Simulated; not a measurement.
## Geometry relaxation, with input and output: BN2F3

System: BN2F3.
Method: RKS PBE0-D4/def2-TZVP.

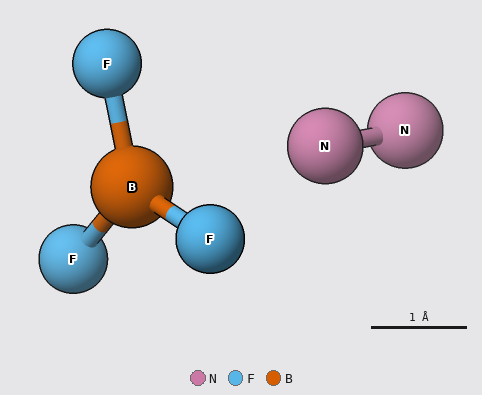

Fig. 1: The starting structure (ball-and-stick view, seen at a tilt).

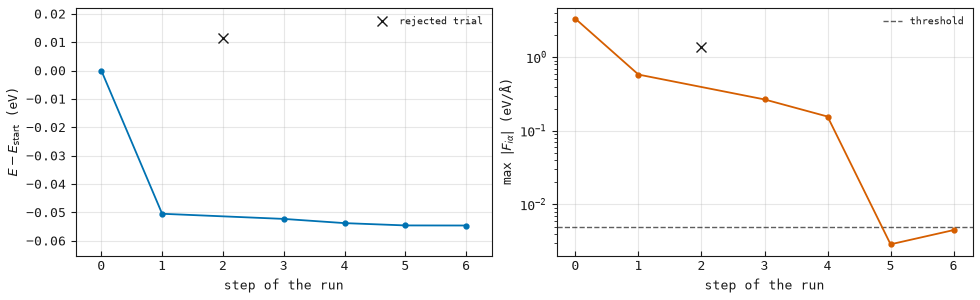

Fig. 2: Progress of the relaxation, step by step (the first geometry is step 0 here and step 1 in the log).

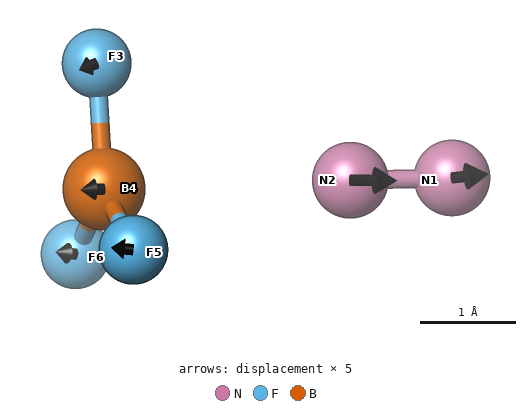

Fig. 3: The starting structure with the displacements as black arrows, magnified 5 times (ball-and-stick view, seen at a tilt). The two geometries are laid on each other by the best rigid fit. The atom that moves furthest after the best rigid fit is N2 (0.10 Å). Largest moves by element: N 0.10 Å, B 0.05 Å, F 0.05 Å. Among the contacts that change: N1–N2 1.111 → 1.089 Å, B4–F5 1.325 → 1.312 Å. The energy falls by 0.055 eV in 6 geometry steps. The largest force component goes from 3.3 to 0.0045 eV/Å. The line search rejected the trial step at point 2 (counted from 0) and went back. (Atoms are counted from 1 in the order of the input.)

The input and output of the run follow.

**Input**
```yaml
crystal:
  periodic: [false, false, false]
  atoms:
    - {symbol: N, position_ang: [-0.078362, 0.303825, -2.713595]}
    - {symbol: N, position_ang: [-0.051791, 0.187821, -1.609115]}
    - {symbol: F, position_ang: [-0.817465, 0.881607, 1.233004]}
    - {symbol: B, position_ang: [0.031921, -0.120764, 1.063291]}
    - {symbol: F, position_ang: [1.336576, 0.108793, 1.070685]}
    - {symbol: F, position_ang: [-0.420979, -1.361082, 0.955730]}
basis:
  gaussian: {orbitals: def2-TZVP}
hamiltonian: {xc: pbe0, dispersion: d4}
relax: {f_tol: 0.005, max_steps: 200}
```

Launch command:
```bash
dft run in.yaml --threads 4 --pin off --events-out ev --progress --plain --max-ram 9574MiB
```

**Output**
```
Functional definition: PBE0
  name "PBE0"
  cite "Adamo & Barone, J. Chem. Phys. 110, 6158 (1999) doi:10.1063/1.478522"
  cite "Perdew, Burke & Ernzerhof, Phys. Rev. Lett. 77, 3865 (1996) doi:10.1103/PhysRevLett.77.3865"
  parent pbe
  parameter a = 0.25
  parameter kappa = 0.804
  parameter beta = 0.06672455060314922
  exchange = (1 - a)*pbe_x(kappa = kappa, mu = beta*pi^2/3) + a*exact_x
  correlation = pbe_c(beta = beta)
947 factors; their error is unknown
mean field evaluation 1: about -11801.9708 eV, gradient 4.9e1 eV
mean field evaluation 2: about -11800.2780 eV, gradient 6.3e1 eV
mean field evaluation 4: about -11805.2130 eV, gradient 2.4e0 eV
mean field evaluation 8: about -11805.2749 eV, gradient 2.4e-2 eV
mean field -11805.27493792 eV, -433.8358520658 hartree, gradient 2.2e-5 eV, S^2 0.000000; 0 other end points of the search recorded, 0 dependent functions left out
the calculation of the forces begins
reference -11805.27496580 eV, -433.8358530905 hartree; 23, 23 occupied and 163, 163 virtual orbitals, 947 factors
relax step   1: F+E_penalty+E_count = -11805.34833597 eV  Δ(F+E_penalty+E_count) = +0.000e0 eV  max|allowed force component| = 3.335e0 eV/Å  Δτ_max = 0.0000 Å  (26 SCF iters, accepted)
these checks for a lower state are left out or cut short: starts, cluster_reference, orbital_swaps, neighbouring_geometries, increment
947 factors; their error is unknown
mean field evaluation 16: about -11805.2543 eV, gradient 3.6e0 eV
mean field -11805.32747742 eV, -433.8377828570 hartree, gradient 2.0e-5 eV, S^2 0.000000; 0 other end points of the search recorded, 0 dependent functions left out
the calculation of the forces begins
reference -11805.32750545 eV, -433.8377838869 hartree; 23, 23 occupied and 163, 163 virtual orbitals, 947 factors
relax step   2: F+E_penalty+E_count = -11805.39883159 eV  Δ(F+E_penalty+E_count) = -5.050e-2 eV  max|allowed force component| = 5.819e-1 eV/Å  Δτ_max = 0.0885 Å  (31 SCF iters, accepted)
these checks for a lower state are left out or cut short: starts, cluster_reference, orbital_swaps, neighbouring_geometries, increment
947 factors; their error is unknown
mean field -11805.26537748 eV, -433.8355007260 hartree, gradient 2.1e-5 eV, S^2 0.000000; 0 other end points of the search recorded, 0 dependent functions left out
the calculation of the forces begins
reference -11805.26540582 eV, -433.8355017676 hartree; 23, 23 occupied and 163, 163 virtual orbitals, 947 factors
relax step   3: F+E_penalty+E_count = -11805.33671810 eV  Δ(F+E_penalty+E_count) = +6.211e-2 eV  max|allowed force component| = 1.392e0 eV/Å  Δτ_max = 0.0751 Å  (30 SCF iters, rejected (line search))
these checks for a lower state are left out or cut short: starts, cluster_reference, orbital_swaps, neighbouring_geometries, increment
947 factors; their error is unknown
mean field evaluation 32: about -11805.3293 eV, gradient 2.9e-1 eV
mean field -11805.32939809 eV, -433.8378534400 hartree, gradient 2.0e-5 eV, S^2 0.000000; 0 other end points of the search recorded, 0 dependent functions left out
the calculation of the forces begins
reference -11805.32942617 eV, -433.8378544721 hartree; 23, 23 occupied and 163, 163 virtual orbitals, 947 factors
relax step   4: F+E_penalty+E_count = -11805.40064405 eV  Δ(F+E_penalty+E_count) = -1.812e-3 eV  max|allowed force component| = 2.673e-1 eV/Å  Δτ_max = 0.0142 Å  (31 SCF iters, accepted)
these checks for a lower state are left out or cut short: starts, cluster_reference, orbital_swaps, neighbouring_geometries, increment
947 factors; their error is unknown
mean field -11805.33090444 eV, -433.8379087973 hartree, gradient 2.0e-5 eV, S^2 0.000000; 0 other end points of the search recorded, 0 dependent functions left out
the calculation of the forces begins
reference -11805.33093253 eV, -433.8379098298 hartree; 23, 23 occupied and 163, 163 virtual orbitals, 947 factors
relax step   5: F+E_penalty+E_count = -11805.40212843 eV  Δ(F+E_penalty+E_count) = -1.484e-3 eV  max|allowed force component| = 1.565e-1 eV/Å  Δτ_max = 0.0026 Å  (32 SCF iters, accepted)
these checks for a lower state are left out or cut short: starts, cluster_reference, orbital_swaps, neighbouring_geometries, increment
947 factors; their error is unknown
mean field -11805.33186207 eV, -433.8379439897 hartree, gradient 2.0e-5 eV, S^2 0.000000; 0 other end points of the search recorded, 0 dependent functions left out
the calculation of the forces begins
reference -11805.33189019 eV, -433.8379450230 hartree; 23, 23 occupied and 163, 163 virtual orbitals, 947 factors
relax step   6: F+E_penalty+E_count = -11805.40294234 eV  Δ(F+E_penalty+E_count) = -8.139e-4 eV  max|allowed force component| = 2.873e-3 eV/Å  Δτ_max = 0.0061 Å  (32 SCF iters, accepted)
these checks for a lower state are left out or cut short: starts, cluster_reference, orbital_swaps, neighbouring_geometries, increment
947 factors; their error is unknown
mean field -11805.33206937 eV, -433.8379516078 hartree, gradient 2.0e-5 eV, S^2 0.000000; 0 other end points of the search recorded, 0 dependent functions left out
the calculation of the forces begins
reference -11805.33209750 eV, -433.8379526416 hartree; 23, 23 occupied and 163, 163 virtual orbitals, 947 factors
relax step   7: F+E_penalty+E_count = -11805.40297127 eV  Δ(F+E_penalty+E_count) = -2.894e-5 eV  max|allowed force component| = 4.484e-3 eV/Å  Δτ_max = 0.0063 Å  (33 SCF iters, accepted)
947 factors; their error is unknown
mean field evaluation 64: about -11805.3321 eV, gradient 2.0e-5 eV
mean field -11805.33206937 eV, -433.8379516078 hartree, gradient 2.0e-5 eV, S^2 0.000000; 1 other end points of the search recorded, 0 dependent functions left out
the calculation of the forces begins
reference -11805.33209750 eV, -433.8379526416 hartree; 23, 23 occupied and 163, 163 virtual orbitals, 947 factors
Total energy: -11805.40299941 eV, -433.8405582386 hartree
Atom 0 at    -0.084008     0.317571    -2.793379 Å, force    -0.000207     0.000604    -0.004484 eV/Å
Atom 1 at    -0.052375     0.195785    -1.711944 Å, force     0.000114    -0.000374     0.002939 eV/Å
Atom 2 at    -0.807965     0.867288     1.270669 Å, force    -0.000991     0.001128     0.000856 eV/Å
Atom 3 at     0.033715    -0.126952     1.114602 Å, force    -0.000572     0.000843    -0.000936 eV/Å
Atom 4 at     1.325690     0.101225     1.116659 Å, force     0.002186     0.000064     0.000902 eV/Å
Atom 5 at    -0.415157    -1.354717     1.003392 Å, force    -0.000531    -0.002265     0.000723 eV/Å
Dipole moment:    -0.002445     0.009227    -0.081099 e Å
```

**Trajectory as extended XYZ (Å, eV, eV/Å), 7 frames, from step=1 to step=7**
```
6
Properties=species:S:1:pos:R:3:forces:R:3 step=1 energy=-11805.34834
N    -0.0784    0.3038   -2.7136    0.0780  -0.3426   3.2713
N    -0.0518    0.1878   -1.6091   -0.0801   0.3499  -3.3354
F    -0.8175    0.8816    1.2330    0.4215  -0.4984  -0.0740
B     0.0319   -0.1208    1.0633   -0.0006  -0.0077   0.0663
F     1.3366    0.1088    1.0707   -0.6425  -0.1137   0.0075
F    -0.4210   -1.3611    0.9557    0.2236   0.6125   0.0643
6
Properties=species:S:1:pos:R:3:forces:R:3 step=2 energy=-11805.39883
N    -0.0818    0.3132   -2.7756   -0.0159   0.0640  -0.5819
N    -0.0527    0.1950   -1.6973    0.0156  -0.0634   0.5811
F    -0.8112    0.8713    1.2702    0.1619  -0.1862  -0.0930
B     0.0329   -0.1244    1.0967    0.0063  -0.0248   0.1925
F     1.3298    0.1030    1.1102   -0.2528  -0.0365  -0.0605
F    -0.4171   -1.3579    0.9959    0.0850   0.2469  -0.0382
6
Properties=species:S:1:pos:R:3:forces:R:3 step=3 energy=-11805.33672 accepted=F
N    -0.0831    0.3147   -2.7700   -0.0210   0.0805  -0.7122
N    -0.0510    0.1924   -1.6929    0.0191  -0.0743   0.6642
F    -0.8106    0.8728    1.2405    0.1354  -0.1977   0.4586
B     0.0353   -0.1332    1.1713   -0.0472   0.1652  -1.3916
F     1.3265    0.1059    1.0825   -0.1639  -0.0878   0.4825
F    -0.4172   -1.3524    0.9686    0.0777   0.1141   0.4985
6
Properties=species:S:1:pos:R:3:forces:R:3 step=4 energy=-11805.40064
N    -0.0832    0.3155   -2.7797   -0.0007   0.0030  -0.0280
N    -0.0515    0.1935   -1.6984    0.0000  -0.0013   0.0193
F    -0.8116    0.8721    1.2658    0.1768  -0.2110  -0.0058
B     0.0334   -0.1262    1.1108   -0.0027   0.0066  -0.0665
F     1.3302    0.1034    1.1078   -0.2673  -0.0501   0.0286
F    -0.4173   -1.3581    0.9938    0.0939   0.2528   0.0524
6
Properties=species:S:1:pos:R:3:forces:R:3 step=5 energy=-11805.40213
N    -0.0833    0.3159   -2.7813    0.0002  -0.0006   0.0043
N    -0.0517    0.1937   -1.6998   -0.0008   0.0021  -0.0122
F    -0.8102    0.8703    1.2662    0.1040  -0.1241  -0.0033
B     0.0334   -0.1262    1.1101   -0.0020   0.0041  -0.0371
F     1.3282    0.1028    1.1093   -0.1565  -0.0294   0.0172
F    -0.4165   -1.3564    0.9955    0.0551   0.1479   0.0311
6
Properties=species:S:1:pos:R:3:forces:R:3 step=6 energy=-11805.40294
N    -0.0837    0.3167   -2.7872   -0.0001   0.0003  -0.0018
N    -0.0522    0.1951   -1.7057   -0.0001   0.0004  -0.0029
F    -0.8081    0.8677    1.2680    0.0006  -0.0008   0.0009
B     0.0336   -0.1265    1.1112   -0.0006   0.0007   0.0009
F     1.3256    0.1016    1.1135    0.0000  -0.0004   0.0014
F    -0.4153   -1.3544    1.0002    0.0002  -0.0002   0.0015
6
Properties=species:S:1:pos:R:3:forces:R:3 step=7 energy=-11805.40297
N    -0.0840    0.3176   -2.7934   -0.0002   0.0006  -0.0045
N    -0.0524    0.1958   -1.7119    0.0001  -0.0004   0.0029
F    -0.8080    0.8673    1.2707   -0.0010   0.0011   0.0009
B     0.0337   -0.1270    1.1146   -0.0006   0.0008  -0.0009
F     1.3257    0.1012    1.1167    0.0022   0.0001   0.0009
F    -0.4152   -1.3547    1.0034   -0.0005  -0.0023   0.0007
```

**Summary**

```csv
quantity,value
outcome,converged
total energy,−11805.4030 eV
mean-field energy,−11805.3321 eV
dispersion energy,−0.0709 eV
SCF solution under orbital rotations,stable
largest force (length of the vector) at the end,0.005 eV/Å
dipole moment,0.39 D
hardware,"4 threads of Arm Neoverse V1, 23 GiB of memory available, shared host"
wall time,14 s (CPU time 52 s)
peak memory,0.37 GiB
```
